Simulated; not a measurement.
# The hydrogen interstitial H_i (8-fold void) in SiO2 (P3_221) at charge −1

Wanted: the geometry of H_i (8-fold void) at charge −1 in SiO2 (P3_221), and the states that it brings. We take a cell of 72 host atoms with 1 H put in.

Main program and level: unnamed code; plane-wave PAW DFT, PBEsol, HSE06 and PBE0; relaxation and single points of a defect supercell at fixed charge in a uniform background.

## 1. The starting structure

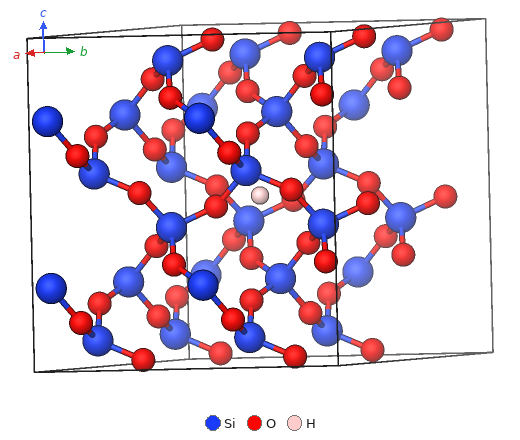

The starting structure, seen slightly off an axis (silicon blue, oxygen red, hydrogen pink). Some periodic images of atoms are drawn too.

The cell holds 73 atoms: 24 Si, 48 O and 1 H. Cell: a = 9.896 Å, b = 9.896 Å, c = 10.882 Å, α = 90.0°, β = 90.0°, γ = 120.0°. It derives from SiO2 (space group P3_221). Nearest the centre at fractional (1.000, 0.174, 0.417): H73 at 0.00 Å, O53 at 2.28 Å, O4 at 2.28 Å, O59 at 2.28 Å, O7 at 2.28 Å, O15 at 2.39 Å, O45 at 2.39 Å, Si11 at 2.48 Å. The cell carries charge −1.

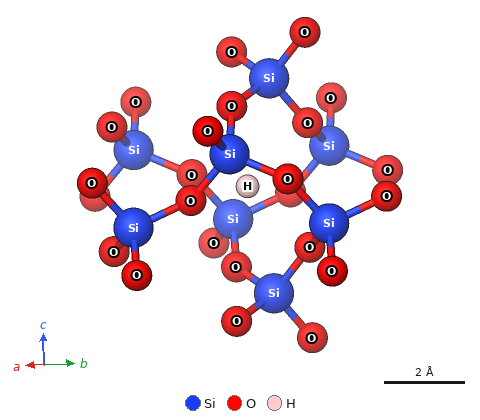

The atoms within 5 Å of the centre.

Structure file:

```xyz
73
Lattice="9.8965 0.0000 0.0000 -4.9482 8.5706 0.0000 0.0000 0.0000 10.8825" Properties=species:S:1:pos:R:3 pbc="T T T"
Si   -1.1635    2.0152    1.8137
Si    1.3106    2.2701    0.0000
Si    2.3270    0.0000    3.6275
O    -1.0939    3.1405    2.9817
O     0.7926    3.6624    4.7954
O     0.3013    1.7677    1.1679
O     1.3802    1.1448    4.2733
O     2.7754    2.5176    0.6458
O     3.2668    0.6229    2.4595
Si   -1.1635    2.0152    7.2550
Si    1.3106    2.2701    5.4412
Si    2.3270    0.0000    9.0687
O    -1.0939    3.1405    8.4229
O     0.7926    3.6624   10.2367
O     0.3013    1.7677    6.6092
O     1.3802    1.1448    9.7145
O     2.7754    2.5176    6.0870
O     3.2668    0.6229    7.9008
Si   -3.6376    6.3005    1.8137
Si   -1.1635    6.5554    0.0000
Si   -0.1471    4.2853    3.6275
O    -3.5680    7.4258    2.9817
O    -1.6815    7.9477    4.7954
O    -2.1728    6.0530    1.1679
O    -1.0939    5.4301    4.2733
O     0.3013    6.8029    0.6458
O     0.7926    4.9082    2.4595
Si   -3.6376    6.3005    7.2550
Si   -1.1635    6.5554    5.4412
Si   -0.1471    4.2853    9.0687
O    -3.5680    7.4258    8.4229
O    -1.6815    7.9477   10.2367
O    -2.1728    6.0530    6.6092
O    -1.0939    5.4301    9.7145
O     0.3013    6.8029    6.0870
O     0.7926    4.9082    7.9008
Si    3.7848    2.0152    1.8137
Si    6.2589    2.2701    0.0000
Si    7.2752    0.0000    3.6275
O     3.8543    3.1405    2.9817
O     5.7409    3.6624    4.7954
O     5.2495    1.7677    1.1679
O     6.3284    1.1448    4.2733
O     7.7236    2.5176    0.6458
O     8.2150    0.6229    2.4595
Si    3.7848    2.0152    7.2550
Si    6.2589    2.2701    5.4412
Si    7.2752    0.0000    9.0687
O     3.8543    3.1405    8.4229
O     5.7409    3.6624   10.2367
O     5.2495    1.7677    6.6092
O     6.3284    1.1448    9.7145
O     7.7236    2.5176    6.0870
O     8.2150    0.6229    7.9008
Si    1.3106    6.3005    1.8137
Si    3.7848    6.5554    0.0000
Si    4.8011    4.2853    3.6275
O     1.3802    7.4258    2.9817
O     3.2668    7.9477    4.7954
O     2.7754    6.0530    1.1679
O     3.8543    5.4301    4.2733
O     5.2495    6.8029    0.6458
O     5.7409    4.9082    2.4595
Si    1.3106    6.3005    7.2550
Si    3.7848    6.5554    5.4412
Si    4.8011    4.2853    9.0687
O     1.3802    7.4258    8.4229
O     3.2668    7.9477   10.2367
O     2.7754    6.0530    6.6092
O     3.8543    5.4301    9.7145
O     5.2495    6.8029    6.0870
O     5.7409    4.9082    7.9008
H     9.0367    1.4892    4.5344
```

The host's dielectric constants go in as inputs: (2.49, 2.49, 2.52) for the electrons alone, (4.63, 4.63, 4.85) with the ions, from a response run on this crystal (DFPT, PBEsol) at that run's own cell.

The cell's shortest repeat is 9.9 Å.

## 2. Relaxation, PBEsol

Each atom starts 0.05 Å or so off its site in a random direction: a symmetric start keeps its symmetry, and would miss off-centre moves and Jahn–Teller distortions. Forces are taken at one point at (¼, ¼, ¼). The cell holds 1 electron more than the neutral one, with a uniform background that keeps it neutral on the whole.

qm1.relax/input.yaml

```yaml
crystal:
  lattice:
    - [4.94823701, 0.0, 0.0]
    - [-2.4741185, 4.28529895, 0.0]
    - [0.0, 0.0, 5.44124108]
  atoms:
    - { symbol: Si, position: [0.0, 0.470263, 0.333333] }
    - { symbol: Si, position: [0.529737, 0.529737, 0.0] }
    - { symbol: Si, position: [0.470263, 0.0, 0.666667] }
    - { symbol: O, position: [0.145358, 0.732865, 0.547981] }
    - { symbol: O, position: [0.587508, 0.854642, 0.881314] }
    - { symbol: O, position: [0.267135, 0.412492, 0.214648] }
    - { symbol: O, position: [0.412492, 0.267135, 0.785352] }
    - { symbol: O, position: [0.854642, 0.587508, 0.118686] }
    - { symbol: O, position: [0.732865, 0.145358, 0.452019] }
  supercell: [2, 2, 2]
  defects:
    - { interstitial: { symbol: H, position: [1.0, 0.173757, 0.416667] } }
total_charge: -1
basis:
  ecutwfc: 420
  xc_grid: 2
hamiltonian:
  xc: pbesol
  pseudopotentials: { kind: paw, paw: { folder: soft_1 }, xc_functional: pbe }
kpoints:
  mp_grid: { grid: [1, 1, 1], shift: [0.25, 0.25, 0.25] }
scf:
  occupations: { method: fixed }
  max_iter: 60
output:
  forces: true
  charged_corrections:
    epsilon: [2.49, 2.49, 2.52]
    static_epsilon: [4.63, 4.63, 4.85]
    defect_position: [1.0, 0.17373, 0.416667]
relax:
  f_tol: 0.02
  max_steps: 60
  random_displacement: { amplitude: 0.05, seed: 1086 }
checkpoint:
  write: "../qm1.relax.run"
  compress: false
  write_wavefunctions: true
  write_every: 100000
```

On the command line:

```sh
$ dft run input.yaml --threads 8 --pin off --max-ram 18841MiB --backend cpu --events-out ev --progress --plain --runs-dir out
```

Numbers of over 12 decimals in the logs are rounded to 6 here.

What it wrote:

```text
[... repeated set-up lines and file paths are left out, and long positions are rounded to six places ...]
Engine: dft, aarch64-unknown-linux-gnu
Pseudopotentials: kind: paw
Pseudopotential: Si, paw, valence charge 4, recommended cutoff 420 eV (normal), soft_1/Si.paw
Pseudopotential: O, paw, valence charge 6, recommended cutoff 420 eV (normal), soft_1/O.paw
Pseudopotential: H, paw, valence charge 1, recommended cutoff 420 eV (normal), soft_1/H.paw
Functional definition: PBEsol
  exchange = pbesol_x
  correlation = pbesol_c
Crystal: 73 atoms, lattice volume = 923.038 Å³
Basis set: ecut = 420 eV, 18049 PW (Γ), exchange–correlation on 144×144×150 points (8 copies of the dense FFT grid, shifted against one another)
Bands: 266, of which v1, the nominal top of the filled ones, is band 193 counted from 1 (192 counted from 0)
Symmetry: 1 space group operations
k-points: 1
Non-local potential: Si, projectors of the file, l = 0: 2, l = 1: 2, l = 2: 1
Non-local potential: O, projectors of the file, l = 0: 2, l = 1: 2, l = 2: 1
Non-local potential: H, projectors of the file, l = 0: 2, l = 1: 1
PAW form: soft (Blöchl's): semilocal exchange-correlation on the pseudo side does not see the compensation charge
PAW frozen core: Si, regenerated for the run's functional, and the local potential with it (the file was generated under x = pbe(κ = 0.804, μ = 0.219515), c = pbe(β = 0.066725))
PAW frozen core: O, regenerated for the run's functional, and the local potential with it (the file was generated under x = pbe(κ = 0.804, μ = 0.219515), c = pbe(β = 0.066725))
PAW one-centre angular grid: Si, 110 points (default); XC on 64 Gauss nodes
PAW one-centre angular grid: O, 110 points (default); XC on 64 Gauss nodes
PAW one-centre angular grid: H, 110 points (default); XC on 64 Gauss nodes
Initial density: superposition of atomic densities (chi_scale 0.1, normalization cell), built separately for each of the 2 bonded fragments (scf.initial_density.interfragment_charge_transfer: auto; true builds it for the cell as a whole; [...]
Initial wavefunctions: pseudopotential atomic-orbital guess
Functional: x = pbesol(κ = 0.804, μ = 0.123457), c = pbesol(β = 0.046)
SCF iter   1: F=—  HF=-41954.105396 eV  |F-HF|=—  |Δ(HF+E_count)|=         —  Δρ=1.18e-1  dr2=1.20e2  ethr=3.10e-3  ⟨swp⟩=5.0  Hψ=870  notcnv=0  defer=69
preconditioner: auto → Resta (q_TF=auto, 2.359 Å⁻¹)  ε∞=2.8  [insulator: Δε(μ)=2.857 eV  Ē_g=17.762 eV  n_scr=212 (ndim 8)  ℏωp=24.0 eV  f_vac=0.005  ε∞_Penn≈2.8]
SCF iter   2: F=—  HF=-41922.183560 eV  |F-HF|=—  |Δ(HF+E_count)|=    3.19e1  Δρ=4.22e-2  dr2=7.61e0  ethr=3.10e-3  ⟨swp⟩=3.0  Hψ=621  notcnv=0  defer=69
SCF iter   3: F=—  HF=-41921.226181 eV  |F-HF|=—  |Δ(HF+E_count)|=   9.57e-1  Δρ=1.99e-2  dr2=2.13e0  ethr=1.97e-3  ⟨swp⟩=2.0  Hψ=277  notcnv=0  defer=71
SCF iter   4: F=—  HF=-41921.394990 eV  |F-HF|=—  |Δ(HF+E_count)|=   1.69e-1  Δρ=8.37e-3  dr2=1.27e0  ethr=5.52e-4  ⟨swp⟩=3.0  Hψ=422  notcnv=0  defer=71
SCF iter   5: F=—  HF=-41921.185011 eV  |F-HF|=—  |Δ(HF+E_count)|=   2.10e-1  Δρ=2.21e-3  dr2=9.10e-2  ethr=3.30e-4  ⟨swp⟩=2.0  Hψ=276  notcnv=0  defer=71
SCF iter   6: F=—  HF=-41921.205864 eV  |F-HF|=—  |Δ(HF+E_count)|=   2.09e-2  Δρ=1.78e-3  dr2=5.34e-2  ethr=2.36e-5  ⟨swp⟩=3.0  Hψ=383  notcnv=0  defer=71
SCF iter   7: F=—  HF=-41921.205216 eV  |F-HF|=—  |Δ(HF+E_count)|=   6.48e-4  Δρ=7.85e-4  dr2=1.21e-2  ethr=1.38e-5  ⟨swp⟩=2.0  Hψ=201  notcnv=0  defer=71
SCF iter   8: F=—  HF=-41921.204619 eV  |F-HF|=—  |Δ(HF+E_count)|=   5.97e-4  Δρ=1.61e-4  dr2=3.06e-4  ethr=3.13e-6  ⟨swp⟩=2.0  Hψ=337  notcnv=0  defer=71
SCF iter   9: F=—  HF=-41921.203720 eV  |F-HF|=—  |Δ(HF+E_count)|=   8.99e-4  Δρ=4.70e-5  dr2=3.10e-5  ethr=7.93e-8  ⟨swp⟩=3.0  Hψ=349  notcnv=0  defer=70
SCF iter  10: F=—  HF=-41921.203733 eV  |F-HF|=—  |Δ(HF+E_count)|=   1.29e-5  Δρ=4.08e-5  dr2=4.00e-5  ethr=2.59e-9  ⟨swp⟩=6.0  Hψ=822  notcnv=0
SCF iter  11: F=-41921.203725 eV  HF=-41921.203730 eV  |F-HF|=5.79e-6  |Δ(HF+E_count)|=   2.43e-6  Δρ=1.92e-5  dr2=7.36e-6  ethr=2.59e-9  ⟨swp⟩=3.0  Hψ=769  notcnv=0
SCF 1 converged in 11 iterations: F = -41921.203725 eV  dr2 = 7.36e-6
  greatest PAW one-centre occupation: 0.866 electrons in one spin orbital (limit 2), on the O atom at site 6 (counted from 0), in its partial waves of l = 0
relax step   1: F+E_penalty+E_count = -41921.20372460 eV  Δ(F+E_penalty+E_count) = +0.000e0 eV  max|allowed force component| = 4.552e0 eV/Å  Δτ_max = 0.0000 Å  (11 SCF iters, dr2 threshold 1.00e-5 eV, accepted)
[... the SCF cycles and remarks between the steps are left out from here to the last step ...]
relax step   2: F+E_penalty+E_count = -41923.42536441 eV  Δ(F+E_penalty+E_count) = -2.222e0 eV  max|allowed force component| = 3.101e0 eV/Å  Δτ_max = 0.1988 Å  (6 SCF iters, dr2 threshold 1.00e-4 eV, accepted)
relax step   3: F+E_penalty+E_count = -41925.38603984 eV  Δ(F+E_penalty+E_count) = -1.961e0 eV  max|allowed force component| = 1.829e0 eV/Å  Δτ_max = 0.2000 Å  (6 SCF iters, dr2 threshold 1.00e-4 eV, accepted)
relax step   4: F+E_penalty+E_count = -41926.11317522 eV  Δ(F+E_penalty+E_count) = -7.271e-1 eV  max|allowed force component| = 5.144e-1 eV/Å  Δτ_max = 0.2000 Å  (6 SCF iters, dr2 threshold 1.00e-4 eV, accepted)
relax step   5: F+E_penalty+E_count = -41926.15100170 eV  Δ(F+E_penalty+E_count) = -3.783e-2 eV  max|allowed force component| = 3.848e-1 eV/Å  Δτ_max = 0.0271 Å  (5 SCF iters, dr2 threshold 2.09e-5 eV, accepted)
relax step   6: F+E_penalty+E_count = -41926.38117447 eV  Δ(F+E_penalty+E_count) = -2.302e-1 eV  max|allowed force component| = 1.056e0 eV/Å  Δτ_max = 0.1950 Å  (6 SCF iters, dr2 threshold 1.17e-5 eV, accepted)
relax step   7: F+E_penalty+E_count = -41926.60546025 eV  Δ(F+E_penalty+E_count) = -2.243e-1 eV  max|allowed force component| = 8.129e-1 eV/Å  Δτ_max = 0.1956 Å  (5 SCF iters, dr2 threshold 1.00e-4 eV, accepted)
relax step   8: F+E_penalty+E_count = -41926.68964648 eV  Δ(F+E_penalty+E_count) = -8.419e-2 eV  max|allowed force component| = 1.025e0 eV/Å  Δτ_max = 0.1477 Å  (6 SCF iters, dr2 threshold 1.00e-4 eV, accepted)
relax step   9: F+E_penalty+E_count = -41926.85919493 eV  Δ(F+E_penalty+E_count) = -1.695e-1 eV  max|allowed force component| = 3.337e-1 eV/Å  Δτ_max = 0.2000 Å  (6 SCF iters, dr2 threshold 1.00e-4 eV, accepted)
relax step  10: F+E_penalty+E_count = -41926.87708460 eV  Δ(F+E_penalty+E_count) = -1.789e-2 eV  max|allowed force component| = 2.453e-1 eV/Å  Δτ_max = 0.2000 Å  (7 SCF iters, dr2 threshold 1.18e-5 eV, accepted)
relax step  11: F+E_penalty+E_count = -41926.89092303 eV  Δ(F+E_penalty+E_count) = -1.384e-2 eV  max|allowed force component| = 1.350e-1 eV/Å  Δτ_max = 0.0789 Å  (6 SCF iters, dr2 threshold 6.37e-6 eV, accepted)
relax step  12: F+E_penalty+E_count = -41926.89401782 eV  Δ(F+E_penalty+E_count) = -3.095e-3 eV  max|allowed force component| = 2.632e-2 eV/Å  Δτ_max = 0.0477 Å  (5 SCF iters, dr2 threshold 5.53e-6 eV, accepted)
SCF iter   1: F=—  HF=-41926.895952 eV  |F-HF|=—  |Δ(HF+E_count)|=         —  Δρ=7.15e-4  dr2=2.95e-3  ethr=9.12e-6  ⟨swp⟩=5.0  Hψ=533  notcnv=0  defer=71
SCF iter   2: F=—  HF=-41926.895206 eV  |F-HF|=—  |Δ(HF+E_count)|=   7.45e-4  Δρ=3.90e-4  dr2=9.05e-4  ethr=7.64e-7  ⟨swp⟩=3.0  Hψ=422  notcnv=0  defer=71
SCF iter   3: F=—  HF=-41926.895023 eV  |F-HF|=—  |Δ(HF+E_count)|=   1.84e-4  Δρ=1.23e-4  dr2=9.55e-5  ethr=2.34e-7  ⟨swp⟩=2.0  Hψ=353  notcnv=0  defer=70
SCF iter   4: F=—  HF=-41926.894074 eV  |F-HF|=—  |Δ(HF+E_count)|=   9.49e-4  Δρ=3.27e-5  dr2=5.11e-6  ethr=2.47e-8  ⟨swp⟩=2.0  Hψ=355  notcnv=0  defer=67
SCF iter   5: F=—  HF=-41926.894075 eV  |F-HF|=—  |Δ(HF+E_count)|=   1.34e-6  Δρ=1.07e-5  dr2=9.11e-7  ethr=1.32e-9  ⟨swp⟩=2.0  Hψ=361  notcnv=0  defer=67
SCF iter   6: F=—  HF=-41926.894075 eV  |F-HF|=—  |Δ(HF+E_count)|=   1.46e-7  Δρ=3.76e-6  dr2=1.10e-7  ethr=2.36e-10  ⟨swp⟩=2.0  Hψ=347  notcnv=0  defer=67
SCF iter   7: F=-41926.894075 eV  HF=-41926.894075 eV  |F-HF|=3.71e-10  |Δ(HF+E_count)|=   2.05e-8  Δρ=1.78e-6  dr2=2.42e-8  ethr=2.59e-11  ⟨swp⟩=5.0  Hψ=903  notcnv=0
SCF 13 converged in 7 iterations: F = -41926.894075 eV  dr2 = 2.42e-8
relax step  13: F+E_penalty+E_count = -41926.89407482 eV  Δ(F+E_penalty+E_count) = -5.700e-5 eV  max|allowed force component| = 1.394e-2 eV/Å  Δτ_max = 0.0104 Å  (7 SCF iters, accepted)
NSCF: frozen V_eff on 1 k-points
the band table was solved once a step of the walk had ended and its energy, with any forces and stress, was formed, with the checks that follow a solve (1449 applications of the Hamiltonian). They found nothing against the state; [...]
SCF converged after 7 iterations
Free energy (F): -41926.894075 eV
Harris-Foulkes:  -41926.894075 eV  (|F-HF|=3.71e-10)
Internal energy: -41926.894075 eV  (E = F + TS)
E sigma→0 (E₀):  -41926.894075 eV
Fermi energy:    4.440358 eV
--- Per-component energies (eV) ---
  E_band       = -1710.064187
  E_kinetic    = 9321.723510
  E_local      = -23483.209450  (includes V_loc(G=0)·N_el)
  E_nonlocal   = 3063.382352
  E_hartree    = 8566.947019
  E_xc         = -4778.546853
  E_vxc        = -5557.869520  (∫ρ·V_xc dr)
  E_paw        = -19536.666117  (= ΣΔE_a)
  E_vpaw       = -2188.027515  (= ΣTr[D̂ρ^β])
  E_aug_tail   = 0.038946  (compensation charges beyond the density's cutoff)
  E_ewald      = -15083.014759
  E_core_change = 2.451277  (= ΣΔE_core)
  E_smearing   = -0.000000  (= −TS)
  E_closure    = -0.000000  (closes the sum)
  E_deformation_potential = -11.701087  (in the stress; not in F)
  Σ components = -41926.894075   (vs F -41926.894075, Δ=0.00e0)
--- Forces (eV/Å), atoms counted from 1 ---
  atom   1  Si    -0.01135663    -0.00354516    -0.01229208
  atom   2  Si     0.00127767    -0.00509024     0.00258118
  [... 1 atom left out ...]
  atom   4  O     -0.00875399     0.00377754    -0.01064188
  atom   5  O     -0.00327012    -0.00163980     0.00984782
  [... 1 atom left out ...]
  atom   7  O     -0.00015123     0.00243009     0.00368795
  [... 3 atoms left out ...]
  atom  11  Si     0.00642828     0.00559194     0.00349382
  [... 3 atoms left out ...]
  atom  15  O     -0.00372354     0.00713438    -0.00251392
  [... 23 atoms left out ...]
  atom  39  Si    -0.00530273     0.00830024    -0.00057054
  [... 5 atoms left out ...]
  atom  45  O      0.00130753     0.00105640    -0.00021899
  [... 7 atoms left out ...]
  atom  53  O      0.00921110    -0.00072517     0.00111273
  [... 5 atoms left out ...]
  atom  59  O      0.00364393     0.00440207    -0.00557109
  [... 13 atoms left out ...]
  atom  73  H      0.00841380    -0.00514421     0.00976312
  max |Σ_I F_I| component: 4.16e-5 eV/Å
--- Charged-cell corrections in eV (Makov–Payne, q = -1.000 e, ε = [4.630, 4.630, 4.850]) ---
  F (periodic)     = -41926.894075  (uncorrected; the corrections below are reported, never added to it)
  E_corr1          = +0.446651  (monopole, q²α_M/2ε̄L, of the cell on which ε is isotropic)
  F Makov-Payne    = -41926.447423  (F + E_corr1; no measured alignment; for a localised charge, not one spread in a band: unchecked)
  no potential alignment in this run, which stands beside a crystal: run the host's input off dft write-host-input, and read the two finished runs by dft place-levels (neither reads a slab, a wire or a sheet, whose cell leaves a vacuum)
--- Band table (eV) ---
  k-point 0: bands = ["-16.9158", "-16.7598", "-16.7444", "-16.6895", [... 258 left out ...] "14.0224", "14.0285", "14.0827", "14.1301"]
--- Relaxed structure (13 steps of the walk, 13 accepted, 0 SCFs on fresh bases) ---
  F+E_penalty+E_count = -41926.89407482 eV   max|allowed force component| = 1.394e-2 eV/Å
  atoms:
    - { symbol: Si, position: [0.002542, 0.242237, 0.165693] }
    - { symbol: Si, position: [0.265464, 0.263905, 0.002619] }
    [... 1 atom left out ...]
    - { symbol: O, position: [0.075664, 0.385030, 0.262196] }
    - { symbol: O, position: [0.306791, 0.443038, 0.433279] }
    [... 1 atom left out ...]
    - { symbol: O, position: [0.224269, 0.137288, 0.381420] }
    [... 3 atoms left out ...]
    - { symbol: Si, position: [0.222035, 0.258726, 0.487773] }
    [... 3 atoms left out ...]
    - { symbol: O, position: [0.143258, 0.221587, 0.631922] }
    [... 23 atoms left out ...]
    - { symbol: Si, position: [0.740981, 0.006474, 0.336291] }
    [... 5 atoms left out ...]
    - { symbol: O, position: [0.871148, 0.081474, 0.228647] }
    [... 7 atoms left out ...]
    - { symbol: O, position: [0.915939, 0.299593, 0.580654] }
    [... 5 atoms left out ...]
    - { symbol: O, position: [0.789387, 0.921707, 0.440410] }
    [... 13 atoms left out ...]
    - { symbol: H, position: [0.060934, 0.217739, 0.438054] }
```

Run time: 72 s. Hardware: 8 threads of Arm Neoverse V2, shared host; peak memory 1.6 GiB; 8.7 min of CPU time.

Relaxation path:

```csv
step,energy less that of the first step (eV),largest force component (eV/Å)
1,0.0000,4.5522
2,-2.2216,3.1011
3,-4.1823,1.8285
4,-4.9094,0.5144
5,-4.9473,0.3848
6,-5.1774,1.0556
7,-5.4017,0.8129
8,-5.4859,1.0253
9,-5.6555,0.3337
10,-5.6734,0.2453
11,-5.6872,0.1350
12,-5.6903,0.0263
13,-5.6903,0.0139
```

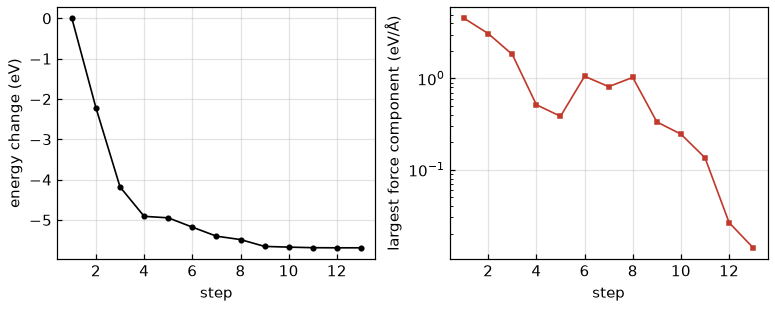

Energy and largest force along the relaxation.

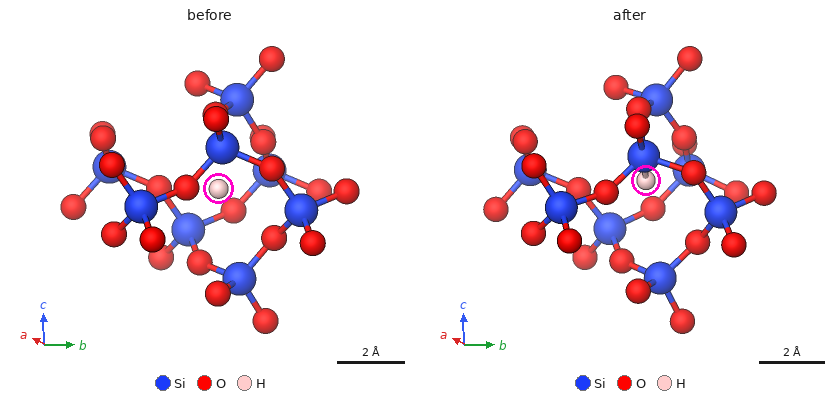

Before and after: the atoms that start within 5 Å of the centre. H73, which moves most, is ringed if it is among them.

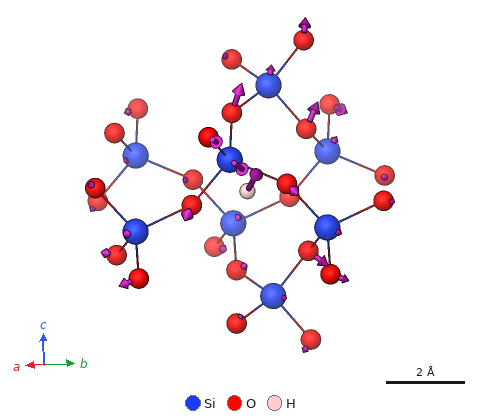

Displacements in the relaxation from the typed sites near the centre, exaggerated, the mean shift taken out; the longest in the cell stands for 0.59 Å.

The atoms that moved most (Å, from the sites as typed, ahead of the random displacement, the mean shift of all atoms taken out):

```
atom      dx      dy      dz  length
 H73   0.391   0.372   0.233   0.588
Si11  -0.388  -0.058  -0.132   0.414
 O15   0.026   0.126   0.268   0.298
 O17  -0.262  -0.032  -0.079   0.275
 O53  -0.136   0.045   0.233   0.273
Si46  -0.232   0.051  -0.126   0.269
 O51  -0.195   0.055  -0.079   0.217
  O4  -0.057   0.154  -0.128   0.208
```

The largest force component ends at 0.0139 eV/Å, within the tolerance of 0.02 eV/Å. The energy fell by 5.69 eV, counted from the randomly displaced start.

Neighbours of H73 at the end:

| atom | distance (Å) |
| --- | --- |
| Si11 | 1.534 |
| O7 | 2.217 |
| O15 | 2.255 |
| O5 | 2.339 |
| O4 | 2.487 |
| O53 | 2.507 |
| Si10 | 2.712 |
| Si21 | 2.767 |
| O59 | 2.816 |

Among the atoms that came to bonding distance: Si11–H73 1.53 Å (from 2.48).

(Continued in part 2 of 2.)

[Logs are printed without paths, hosts, clocks, repeated set-up lines and the standing remarks that a program may print on its own settings, such as how far it seeks lower states.]

[Hosts, paths, dates, database ids (printed as entryN), source tags and the programs' standing remarks are cut or masked in the printed files.]

[A defect's name tells the site on which it was built; relaxed atoms can leave that site.]

[For some hosts the program warned that the k-mesh of the response run may be too coarse for force constants and the static dielectric constant; such warnings are not shown here.]
